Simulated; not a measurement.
## Run report: In₂₇As₂₇F, geometry relaxation (part 1 of 4)

The run: geometry relaxation of In₂₇As₂₇F (defect cell, 55 atoms in the cell). Method and program: DFT PBE, scalar-relativistic, plane waves, PAW, spin-polarised.

The structure derives from an entry of the Crystallography Open Database.

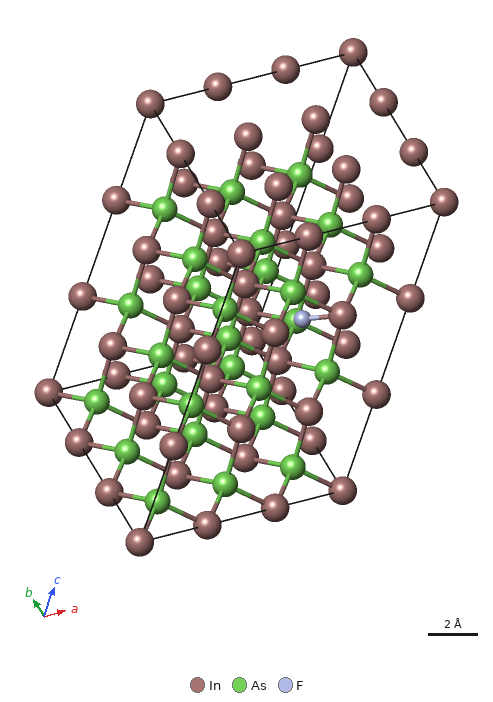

*The input geometry (ball-and-stick view of the cell of the calculation, seen at an oblique angle).*

Input:
```yaml
crystal:
  lattice:
    - [0.0, 9.054, 9.054]
    - [9.054, 0.0, 9.054]
    - [9.054, 9.054, 0.0]
  atoms:
    - { symbol: In, position: [0.0, 0.0, 0.0] }
    - { symbol: In, position: [0.0, 0.0, 0.333333] }
    - { symbol: In, position: [0.0, 0.0, 0.666667] }
    - { symbol: In, position: [0.0, 0.333333, 0.0] }
    - { symbol: In, position: [0.0, 0.333333, 0.333333] }
    - { symbol: In, position: [0.0, 0.333333, 0.666667] }
    - { symbol: In, position: [0.0, 0.666667, 0.0] }
    - { symbol: In, position: [0.0, 0.666667, 0.333333] }
    - { symbol: In, position: [0.0, 0.666667, 0.666667] }
    - { symbol: In, position: [0.333333, 0.0, 0.0] }
    - { symbol: In, position: [0.333333, 0.0, 0.333333] }
    - { symbol: In, position: [0.333333, 0.0, 0.666667] }
    - { symbol: In, position: [0.333333, 0.333333, 0.0] }
    - { symbol: In, position: [0.333333, 0.333333, 0.333333] }
    - { symbol: In, position: [0.3369241653, 0.3328635387, 0.6622110884] }
    - { symbol: In, position: [0.333333, 0.666667, 0.0] }
    - { symbol: In, position: [0.333333, 0.666667, 0.333333] }
    - { symbol: In, position: [0.333333, 0.666667, 0.666667] }
    - { symbol: In, position: [0.666667, 0.0, 0.0] }
    - { symbol: In, position: [0.666667, 0.0, 0.333333] }
    - { symbol: In, position: [0.6659824262, 0.0011543238, 0.6669265866], spin: 0.5 }
    - { symbol: In, position: [0.666667, 0.333333, 0.0] }
    - { symbol: In, position: [0.6639559815, 0.3377406548, 0.3356923323] }
    - { symbol: In, position: [0.666667, 0.333333, 0.666667] }
    - { symbol: In, position: [0.666667, 0.666667, 0.0] }
    - { symbol: In, position: [0.666667, 0.666667, 0.333333] }
    - { symbol: In, position: [0.666667, 0.666667, 0.666667] }
    - { symbol: As, position: [0.083333, 0.083333, 0.083333] }
    - { symbol: As, position: [0.083333, 0.083333, 0.416667] }
    - { symbol: As, position: [0.083333, 0.083333, 0.75] }
    - { symbol: As, position: [0.083333, 0.416667, 0.083333] }
    - { symbol: As, position: [0.083333, 0.416667, 0.416667] }
    - { symbol: As, position: [0.083333, 0.416667, 0.75] }
    - { symbol: As, position: [0.083333, 0.75, 0.083333] }
    - { symbol: As, position: [0.083333, 0.75, 0.416667] }
    - { symbol: As, position: [0.083333, 0.75, 0.75] }
    - { symbol: As, position: [0.416667, 0.083333, 0.083333] }
    - { symbol: As, position: [0.416667, 0.083333, 0.416667] }
    - { symbol: As, position: [0.4196854106, 0.0852127014, 0.7470798973], spin: 0.5 }
    - { symbol: As, position: [0.416667, 0.416667, 0.083333] }
    - { symbol: As, position: [0.416667, 0.416667, 0.416667] }
    - { symbol: As, position: [0.416667, 0.416667, 0.75] }
    - { symbol: As, position: [0.416667, 0.75, 0.083333] }
    - { symbol: As, position: [0.416667, 0.75, 0.416667] }
    - { symbol: As, position: [0.416667, 0.75, 0.75] }
    - { symbol: As, position: [0.75, 0.083333, 0.083333] }
    - { symbol: As, position: [0.7534326144, 0.0825693987, 0.4135007059], spin: 0.5 }
    - { symbol: As, position: [0.75, 0.083333, 0.75] }
    - { symbol: As, position: [0.75, 0.416667, 0.083333] }
    - { symbol: As, position: [0.75, 0.416667, 0.416667] }
    - { symbol: As, position: [0.75, 0.416667, 0.75] }
    - { symbol: As, position: [0.75, 0.75, 0.083333] }
    - { symbol: As, position: [0.75, 0.75, 0.416667] }
    - { symbol: As, position: [0.75, 0.75, 0.75] }
    - { symbol: F, position: [0.584346762, 0.1655168168, 0.5831843959], spin: 0.5 }
magnetization:
  spin_polarized: true
basis:
  ecutwfc: 420
  fft_grid_basis: typed
kpoints:
  mp_grid: { grid: [1, 1, 1] }
hamiltonian:
  xc: pbe
  pseudopotentials: { kind: paw }
scf:
  occupations: { method: gaussian, width: 0.05 }
output:
  forces: true
  stress: false
  eigenvalues: false
  bader: false
  write_density: false
  volumetric_format: npy
  populations: true
relax:
  adjacent_minimum: "off"
  max_steps: 30
  f_tol: 0.05
```

Run on 8 threads of Arm Neoverse V1, 24 GiB of memory available, shared host.

Run as:
```bash
dft run input.yaml --threads 8 --pin off --max-ram 16384MiB --backend cpu --events-out ev --progress --plain --runs-dir out
```

Output:
```
settings of this run that can trade accuracy for cost: output.eigenvalues: false. Do not mix this run's numbers with those of runs without the same settings; the input reference describes each key
Engine: dft, aarch64-unknown-linux-gnu
Pseudopotentials: kind: paw
Pseudopotential: In, paw, valence charge 13, recommended cutoff 420 eV (normal), In.paw
Pseudopotential: As, paw, valence charge 15, recommended cutoff 420 eV (normal), As.paw
Pseudopotential: F, paw, valence charge 7, recommended cutoff 420 eV (normal), F.paw
Functional definition: PBE
  parameter kappa = 0.804
  parameter beta = 0.06672455060314922
  exchange = pbe_x(kappa = kappa, mu = beta*pi^2/3)
  correlation = pbe_c(beta = beta)
Crystal: 55 atoms, lattice volume = 1484.402 Å³
Basis set: ecut = 420 eV, 29003 PW (Γ), exchange–correlation on 180×180×180 points (8 copies of the dense FFT grid, shifted against one another)
Bands: 459, of which v1, the nominal top of the filled ones, is band 382 counted from 1 (381 counted from 0)
Symmetry: 1 space group operations
Space group: P1 (ITA 1), of the structure as read, at distance tolerance 1.1e-4 Å
Magnetic group: BNS 1.1 (UNI 1), of the structure as read, at distance tolerance 1.1e-4 Å
k-points: 1
Non-local potential: In, projectors of the file, l = 0: 2, l = 1: 2, l = 2: 2, l = 3: 2
Non-local potential: As, projectors of the file, l = 0: 2, l = 1: 2, l = 2: 3, l = 3: 1
Non-local potential: F, projectors of the file, l = 0: 2, l = 1: 2, l = 2: 1
PAW form: soft (Blöchl's): semilocal exchange-correlation on the pseudo side does not see the compensation charge
PAW one-centre angular grid: In, 590 points (default); XC on 64 Gauss nodes
PAW one-centre angular grid: As, 590 points (default); XC on 64 Gauss nodes
PAW one-centre angular grid: F, 110 points (default); XC on 64 Gauss nodes
Initial density: superposition of atomic densities (chi_scale 0.1, normalization cell, long waves kept (reshape's long-wave potential 0.86 eV rms))
Starting moments: Σ|m| = 2 μB on 4 of 55 sites
Initial wavefunctions: pseudopotential atomic-orbital guess
Functional: x = pbe(κ = 0.804, μ = 0.2195149727645171), c = pbe(β = 0.06672455060314922)
SCF iter   1: F=—  HF=-283124.637272 eV  |F-HF|=—  |Δ(HF+E_count)|=         —  Δρ=6.73e-2 (↑6.73e-2 ↓5.81e-2)  dr2=5.09e2  dr2_m=1.07e0  M=0.100 μB ∫|m|=0.245 μB  β_m=0.30  ethr=3.10e-3  ⟨swp⟩=6.0  Hψ=3584  notcnv=0  defer=39
preconditioner: auto → Kerker (q_TF=auto, 2.442 Å⁻¹)  [metal: Δε(μ)=0.017 eV  Ē_g=13.642 eV  σ=0.050 eV  W_gap=0.18  n_scr=338 (ndim 8)  ℏωp=21.4 eV  f_vac=0.007  D(μ)=63.14/eV (n_scr^D=530)]
spin=Collinear: Kerker preconditioning applied to the charge; magnetization (m = ρ↑ − ρ↓) channel mixes plain (no charge-response kernel on spin).
SCF iter   2: F=—  HF=-283075.700131 eV  |F-HF|=—  |Δ(HF+E_count)|=    4.89e1  Δρ=2.13e-2 (↑1.98e-2 ↓2.13e-2)  dr2=6.30e1  dr2_m=4.46e-1  M=0.746 μB ∫|m|=0.817 μB  β_m=0.30  ethr=3.10e-3  ⟨swp⟩=6.0  Hψ=2822  notcnv=0  defer=136
preconditioner: auto → Resta (q_TF=auto, 2.442 Å⁻¹)  ε∞=3.5  [insulator: Δε(μ)=0.081 eV  Ē_g=13.636 eV  σ=0.050 eV  W_gap=0.75  n_scr=338 (ndim 8)  ℏωp=21.4 eV  f_vac=0.012  D(μ)=11.76/eV (n_scr^D=50)  ε∞_Penn≈3.5]
spin=Collinear: Resta preconditioning applied to the charge; magnetization (m = ρ↑ − ρ↓) channel mixes plain (no charge-response kernel on spin).
SCF iter   3: F=—  HF=-283066.296303 eV  |F-HF|=—  |Δ(HF+E_count)|=    9.40e0  Δρ=1.28e-2 (↑1.20e-2 ↓1.28e-2)  dr2=1.79e1  dr2_m=2.42e-1  M=0.517 μB ∫|m|=0.601 μB  β_m=0.30  ethr=3.10e-3  ⟨swp⟩=3.0  Hψ=1586  notcnv=0  defer=136
SCF iter   4: F=—  HF=-283063.065528 eV  |F-HF|=—  |Δ(HF+E_count)|=    3.23e0  Δρ=7.07e-3 (↑6.37e-3 ↓7.07e-3)  dr2=3.43e0  dr2_m=1.35e-1  M=0.328 μB ∫|m|=0.391 μB  β_m=0.30  ethr=2.35e-3  ⟨swp⟩=4.0  Hψ=1328  notcnv=0  defer=136
SCF iter   5: F=—  HF=-283063.014237 eV  |F-HF|=—  |Δ(HF+E_count)|=   5.13e-2  Δρ=5.25e-3 (↑5.25e-3 ↓3.51e-3)  dr2=4.05e0  dr2_m=6.81e-2  M=0.373 μB ∫|m|=0.444 μB  β_m=0.30  ethr=4.50e-4  ⟨swp⟩=3.5  Hψ=1581  notcnv=0  defer=136
SCF iter   6: F=—  HF=-283062.637674 eV  |F-HF|=—  |Δ(HF+E_count)|=   3.77e-1  Δρ=2.79e-3 (↑2.79e-3 ↓2.10e-3)  dr2=3.11e-1  dr2_m=3.73e-2  M=0.258 μB ∫|m|=0.344 μB  β_m=0.30  ethr=4.50e-4  ⟨swp⟩=4.0  Hψ=934  notcnv=0  defer=136
SCF iter   7: F=—  HF=-283062.677743 eV  |F-HF|=—  |Δ(HF+E_count)|=   4.01e-2  Δρ=1.80e-3 (↑1.28e-3 ↓1.80e-3)  dr2=5.50e-2  dr2_m=2.03e-2  M=0.270 μB ∫|m|=0.324 μB  β_m=0.30  ethr=4.08e-5  ⟨swp⟩=2.0  Hψ=1835  notcnv=0  defer=136
Mixer restart at iter 7: flushing history
spin-set hold released at iteration 7 (site moments contracting): the magnetisation degrees of freedom join the quasi-Newton model from the next iteration; the mixer history was flushed
SCF iter   8: F=—  HF=-283062.685603 eV  |F-HF|=—  |Δ(HF+E_count)|=   7.86e-3  Δρ=1.11e-3 (↑1.04e-3 ↓1.11e-3)  dr2=2.38e-2  dr2_m=1.09e-2  M=0.236 μB ∫|m|=0.290 μB  β_m=0.57  ethr=7.21e-6  ⟨swp⟩=2.0  Hψ=1270  notcnv=0  defer=136
SCF iter   9: F=—  HF=-283062.708457 eV  |F-HF|=—  |Δ(HF+E_count)|=   2.29e-2  Δρ=8.52e-4 (↑4.44e-4 ↓8.52e-4)  dr2=4.77e-2  dr2_m=1.08e-3  M=0.187 μB ∫|m|=0.219 μB  β_m=0.49  ethr=3.12e-6  ⟨swp⟩=2.5  Hψ=1356  notcnv=0  defer=136
SCF iter  10: F=—  HF=-283062.708607 eV  |F-HF|=—  |Δ(HF+E_count)|=   1.50e-4  Δρ=1.61e-4 (↑1.61e-4 ↓1.56e-4)  dr2=1.81e-3  dr2_m=1.68e-4  M=0.144 μB ∫|m|=0.174 μB  β_m=0.57  ethr=3.12e-6  ⟨swp⟩=2.0  Hψ=1412  notcnv=0  defer=136
SCF iter  11: F=—  HF=-283062.710487 eV  |F-HF|=—  |Δ(HF+E_count)|=   1.88e-3  Δρ=8.77e-5 (↑8.45e-5 ↓8.77e-5)  dr2=3.83e-4  dr2_m=5.44e-5  M=0.115 μB ∫|m|=0.136 μB  β_m=0.78  ethr=2.37e-7  ⟨swp⟩=2.0  Hψ=1412  notcnv=0  defer=136
SCF iter  12: F=—  HF=-283062.711329 eV  |F-HF|=—  |Δ(HF+E_count)|=   8.42e-4  Δρ=3.11e-5 (↑3.03e-5 ↓3.11e-5)  dr2=5.83e-5  dr2_m=7.21e-6  M=0.070 μB ∫|m|=0.081 μB  β_m=0.70  ethr=5.02e-8  ⟨swp⟩=2.5  Hψ=1627  notcnv=0  defer=136
SCF iter  13: F=-283062.711356 eV  HF=-283062.711349 eV  |F-HF|=7.02e-6  |Δ(HF+E_count)|=   2.01e-5  Δρ=1.91e-5 (↑1.91e-5 ↓1.83e-5)  dr2=3.38e-6  dr2_m=4.21e-6  M=0.056 μB ∫|m|=0.065 μB  ethr=7.64e-9  ⟨swp⟩=4.0  Hψ=2560  notcnv=0
WARN: the starting moments were not kept: the SCF closed with an absolute magnetisation of 6.5e-2 μB, where they sum to 2 μB in size (4 sites). That is at most 0.1 of that sum. Measured as dr2_m measures the in/out step, that magnetisation stands 2.7e-5 eV from none, at or under the dr2_threshold of 6.3e-5 eV: it is no larger than a step whose dr2_m would equal this threshold. The system may hold no moment; this SCF shows only that its start led to no more than that. To try another start: raise the starting moments (crystal.atoms[].spin, magnetization.per_species, magnetization.initial_magnetization, or on a non-collinear deck that types none of these the spinor_matrix: blocks that start its atoms; where the total moment is fixed, keep their sum and leave initial_magnetization as it is; typed ones take the place of any that the run laid by itself, positive ones on a crystal's lanthanoids without a Hubbard term where scf.initial_density.shell_occupations: [] is typed) or, if the notice of its spin-set hold's release reads "site moments contracting" or "site moments show no strong build", lengthen the hold (scf.mixing.spin_hold: { on: { confirm: 4 } }). Each may lead to a state that holds a moment. A second SCF, from the converged charge density, with the starting moments and any scf.initial_density.shell_occupations laid on it anew, would have followed, and was not run: the deck does not ask for one (magnetization.retry_lost_moments is false, the default). To let it run, set magnetization.retry_lost_moments: true and run the deck again, where that key's refused combinations let it; where memory then withholds it, that run's warning says so.
SCF 1 converged in 13 iterations: F = -283062.711356 eV  dr2 = 3.38e-6
  greatest PAW one-centre occupation: 0.999 electrons in one spin orbital (limit 2), on the As atom at site 38 (counted from 0), in its partial waves of l = 2
relax step   1: F+E_penalty+E_count = -283062.71135596 eV  Δ(F+E_penalty+E_count) = +0.000e0 eV  max|allowed force component| = 6.088e0 eV/Å  Δτ_max = 0.0000 Å  (13 SCF iters, dr2 threshold 6.25e-5 eV, accepted)
Initial density: handed on by an earlier stage of this run
Starting moments: Σ|m| = 2 μB on 4 of 55 sites; this step starts from the density that it was given
Initial wavefunctions: those handed on with the density
iter 1 solved again at ethr=1.37e-4 eV; its pass at ethr=3.10e-3 eV (dr2=1.04e0 eV) is discarded
SCF iter   1: F=—  HF=-283064.050853 eV  |F-HF|=—  |Δ(HF+E_count)|=         —  Δρ=5.31e-3 (↑5.31e-3 ↓4.07e-3)  dr2=1.05e0  dr2_m=1.46e-1  M=0.023 μB ∫|m|=0.141 μB  β_m=0.30  ethr=1.37e-4  ⟨swp⟩=1.0  Hψ=3446  notcnv=0  defer=134
preconditioner: auto → Kerker (q_TF=auto, 2.442 Å⁻¹)  [metal: Δε(μ)=0.048 eV  Ē_g=13.897 eV  σ=0.050 eV  W_gap=0.45  n_scr=338 (ndim 8)  ℏωp=21.4 eV  f_vac=0.109  D(μ)=46.52/eV (n_scr^D=330)]
spin=Collinear: Kerker preconditioning applied to the charge; magnetization (m = ρ↑ − ρ↓) channel mixes plain (no charge-response kernel on spin).
SCF iter   2: F=—  HF=-283063.994165 eV  |F-HF|=—  |Δ(HF+E_count)|=   5.67e-2  Δρ=3.75e-3 (↑3.75e-3 ↓2.91e-3)  dr2=6.13e-1  dr2_m=7.50e-2  M=0.024 μB ∫|m|=0.115 μB  β_m=0.65  ethr=1.37e-4  ⟨swp⟩=2.0  Hψ=1001  notcnv=0  defer=134
preconditioner: auto → Resta (q_TF=auto, 2.442 Å⁻¹)  ε∞=3.4  [insulator: Δε(μ)=0.057 eV  Ē_g=13.896 eV  σ=0.050 eV  W_gap=0.50  n_scr=338 (ndim 8)  ℏωp=21.4 eV  f_vac=0.109  D(μ)=43.93/eV (n_scr^D=330)  ε∞_Penn≈3.4]
spin=Collinear: Resta preconditioning applied to the charge; magnetization (m = ρ↑ − ρ↓) channel mixes plain (no charge-response kernel on spin).
SCF iter   3: F=—  HF=-283063.915647 eV  |F-HF|=—  |Δ(HF+E_count)|=   7.85e-2  Δρ=8.66e-4 (↑8.59e-4 ↓8.66e-4)  dr2=4.32e-2  dr2_m=8.40e-5  M=0.021 μB ∫|m|=0.037 μB  β_m=0.61  ethr=8.03e-5  ⟨swp⟩=2.0  Hψ=1385  notcnv=0  defer=134
SCF iter   4: F=—  HF=-283063.912764 eV  |F-HF|=—  |Δ(HF+E_count)|=   2.88e-3  Δρ=3.93e-4 (↑3.86e-4 ↓3.93e-4)  dr2=1.90e-2  dr2_m=3.13e-5  M=0.018 μB ∫|m|=0.031 μB  β_m=0.58  ethr=5.66e-6  ⟨swp⟩=2.0  Hψ=1747  notcnv=0  defer=136
SCF iter   5: F=—  HF=-283063.911281 eV  |F-HF|=—  |Δ(HF+E_count)|=   1.48e-3  Δρ=1.56e-4 (↑1.44e-4 ↓1.56e-4)  dr2=2.24e-3  dr2_m=7.33e-6  M=0.015 μB ∫|m|=0.023 μB  β_m=0.57  ethr=2.49e-6  ⟨swp⟩=2.0  Hψ=1306  notcnv=0  defer=136
SCF iter   6: F=—  HF=-283063.911076 eV  |F-HF|=—  |Δ(HF+E_count)|=   2.05e-4  Δρ=5.03e-5 (↑4.93e-5 ↓5.03e-5)  dr2=4.16e-4  dr2_m=1.36e-6  M=0.012 μB ∫|m|=0.017 μB  β_m=0.64  ethr=2.94e-7  ⟨swp⟩=2.0  Hψ=1546  notcnv=0  defer=136
SCF iter   7: F=-283063.911150 eV  HF=-283063.911138 eV  |F-HF|=1.16e-5  |Δ(HF+E_count)|=   6.25e-5  Δρ=2.47e-5 (↑2.47e-5 ↓2.45e-5)  dr2=5.10e-5  dr2_m=3.06e-7  M=0.009 μB ∫|m|=0.012 μB  ethr=1.31e-8  ⟨swp⟩=2.0  Hψ=2910  notcnv=0
the starting moments were not kept: the SCF closed with an absolute magnetisation of 1.1e-2 μB, where they sum to 2 μB in size (4 sites). That is at most 0.1 of that sum. Measured as dr2_m measures the in/out step, that magnetisation stands 8.9e-7 eV from none, at or under the dr2_threshold of 1.0e-4 eV: it is no larger than a step whose dr2_m would equal this threshold.
SCF 2 converged in 7 iterations: F = -283063.911150 eV  dr2 = 5.10e-5
[... from here on the iterations of each SCF are left out, up to the last one ...]
relax step   2: F+E_penalty+E_count = -283063.91114974 eV  Δ(F+E_penalty+E_count) = -1.200e0 eV  max|allowed force component| = 1.636e0 eV/Å  Δτ_max = 0.1949 Å  (7 SCF iters, dr2 threshold 1.00e-4 eV, accepted)
preconditioner: auto → Kerker (q_TF=auto, 2.442 Å⁻¹)  [metal: Δε(μ)=0.032 eV  Ē_g=13.892 eV  σ=0.050 eV  W_gap=0.32  n_scr=338 (ndim 8)  ℏωp=21.4 eV  f_vac=0.110  D(μ)=54.55/eV (n_scr^D=410)]
spin=Collinear: Kerker preconditioning applied to the charge; magnetization (m = ρ↑ − ρ↓) channel mixes plain (no charge-response kernel on spin).
the starting moments were not kept: the SCF closed with an absolute magnetisation of 1.0e-3 μB, where they sum to 2 μB in size (4 sites). That is at most 0.1 of that sum. Measured as dr2_m measures the in/out step, that magnetisation stands 1.0e-8 eV from none, at or under the dr2_threshold of 1.0e-4 eV: it is no larger than a step whose dr2_m would equal this threshold.
SCF 3 converged in 8 iterations: F = -283064.274791 eV  dr2 = 7.55e-5
```

The run behind this (55 atoms in its input) needed 2.8 min of wall time on 8 threads of Arm Neoverse V1. The machine was shared with other jobs. The program was a development build.
